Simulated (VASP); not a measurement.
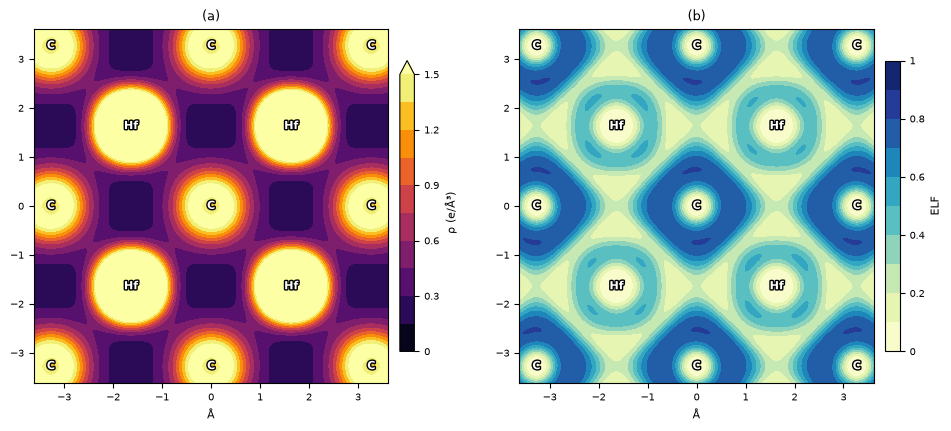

Figure 1: Hf8C7 (cell with a defect). (a) valence electron density; (b) electron localisation function on the (011) plane of the calculation cell.

Computed pressure about −4 GPa in this cell.

Method: VASP Kohn-Sham DFT of a periodic cell, PBEsol, VASP PAW PBE potentials, recommended (VASP).

In a PAW calculation such maps are meaningful between the atoms, not at the nuclei.

Question: What do the fields say about this system?

Answer: The section cuts through C and Hf sites. Hf–C (2.31 Å): the density is about 0.46 e/Å³ at the midpoint; the ELF peaks at about 0.80 in the valence shell of C, 0.7 Å from its nucleus, and is about 0.25 at the midpoint; no localised pair shows between them. Hf–Hf (3.27 Å): the density is about 0.18 e/Å³ at the midpoint; the ELF is about 0.20 at the midpoint: no shared electron pair shows on this line. Between the atoms the lowest density in this plane is 0.18 e/Å³.

Time and hardware: the PBEsol single point behind this (15 atoms in its input) took 5.3 min (wall time) on one MPI rank of Intel Xeon Platinum 8488C (Sapphire Rapids). The command was `mpirun -np 1 vasp_std > vasp.out`. The host was shared with other jobs, which can slow a run.
